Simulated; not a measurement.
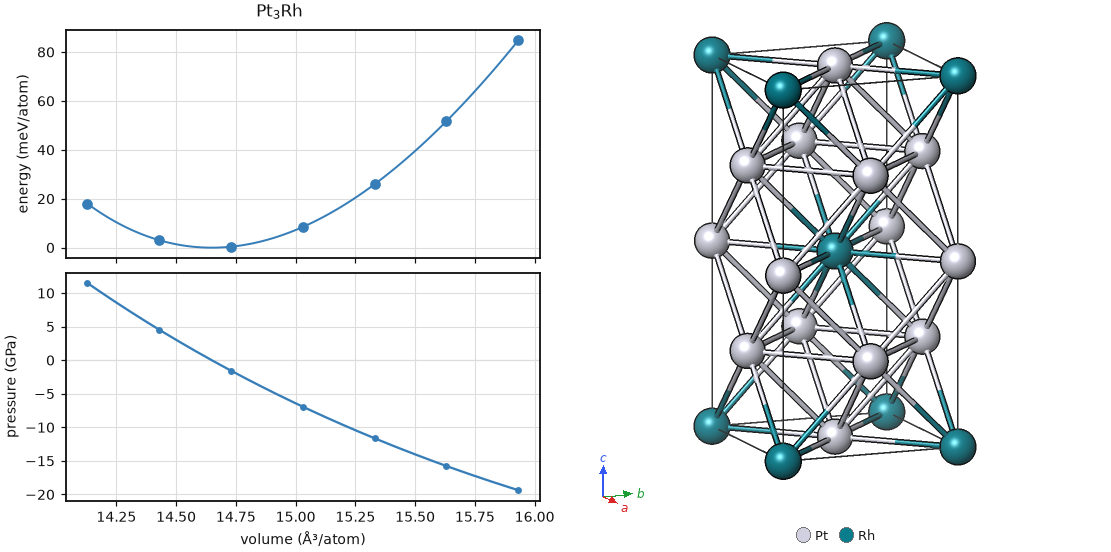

The picture above shows the energy and pressure against volume for Pt₃Rh, space group I4/mmm (No. 139). The conventional cell is drawn beside the plot.

The given structure:
```cif
data_structure
_symmetry_space_group_name_H-M 'P 1'
_symmetry_Int_Tables_number 1
_cell_length_a 4.8047
_cell_length_b 4.8047
_cell_length_c 4.8047
_cell_angle_alpha 131.954
_cell_angle_beta 131.954
_cell_angle_gamma 70.302
_cell_volume 60.12
loop_
_atom_site_label
_atom_site_type_symbol
_atom_site_fract_x
_atom_site_fract_y
_atom_site_fract_z
_atom_site_occupancy
Pt1 Pt 0.50000 0.50000 0.00000 1
Pt2 Pt 0.25000 0.75000 0.50000 1
Pt3 Pt 0.75000 0.25000 0.50000 1
Rh1 Rh 0.00000 0.00000 0.00000 1
```

How it was computed, with an electronic-structure code: all-electron LAPW DFT, no spin polarisation; energies at scaled volumes of the given cell, shape and fractions fixed, counted from the fit's minimum, third-order Birch-Murnaghan fit. Level: PBEsol.

```
         setting                                   value
          k mesh                                10×10×10
     occupations                             Fermi–Dirac
  smearing width                                 0.05 eV
      potentials  all electron LAPW, scalar relativistic
program settings               basis error eV/atom 0.001
```

> Give the fitted equation-of-state parameters.

A third-order Birch–Murnaghan fit gives V0 = 14.65 Å³/atom, B0 = 289 GPa and B′ = 5.4.

> How does the pressure vary with volume?

It falls from 11.52 GPa at volume 14.13 Å³/atom to −19.36 GPa at 15.93 Å³/atom, and changes sign near 14.65 Å³/atom.

Keep in mind: spin-orbit coupling left out, heavy elements; shape and atomic fractions are frozen while scaling, which makes layered, chain and framework solids too stiff.

Cost: the PBEsol equation of state behind this (4 atoms in its input) needed 11 min of wall time on 2 threads of Intel Xeon Platinum 8488C (Sapphire Rapids). The host was shared, and the program was a development build.
